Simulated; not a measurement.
# Spectral function of monolayer MgTi₂S₄

A single sheet of MgTi₂S₄, cut from the crystal (space group P3̄m1), with relaxed atoms (a = 3.428 Å in the plane). On the left, the states along lines of the zone; on the right, cuts at fixed wave vector, each scaled to its own maximum. Computed with PBEsol (a plane-wave cutoff of 420 eV and 12 × 12 × 1 k-points). Zero is the Fermi level.

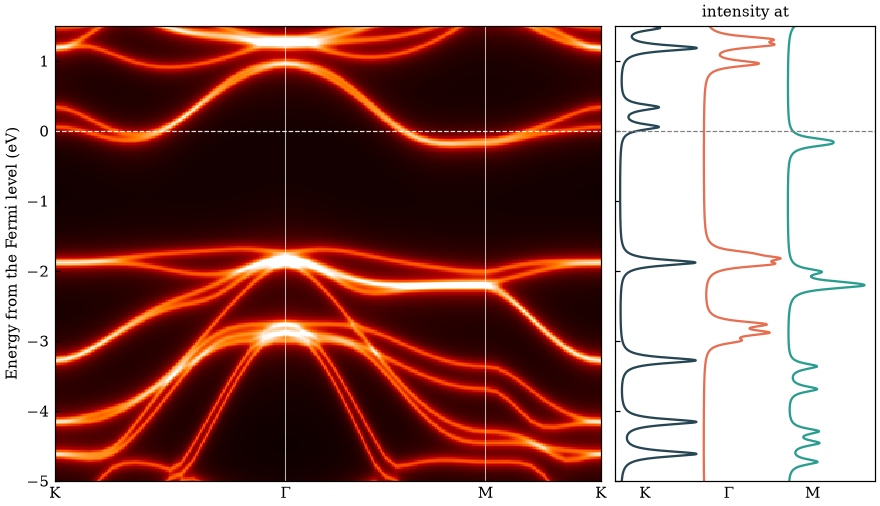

Bands cross the Fermi level on this path, so the sheet is a metal in this calculation. Read downwards, the filled peaks at Γ begin at −1.82 and −1.90 eV.

For this picture levels are drawn 100 meV wide (full width at half height), and joined by number between the computed points, so a crossing can look like a narrow gap; bright means much weight. No photoemission matrix elements are included. Photoemission itself sees only the part below zero. Whether MgTi₂S₄ takes this crystal structure at room conditions isn't tested here. Spin–orbit coupling is left out.

Run time: 9.1 s on 8 threads of Arm Neoverse N1, shared host (SCF, states at listed k-points, fields at the nuclei and DOS, PBEsol, MgTi2S4, 7 atoms, k-mesh 12×12×1, cutoff 420 eV).
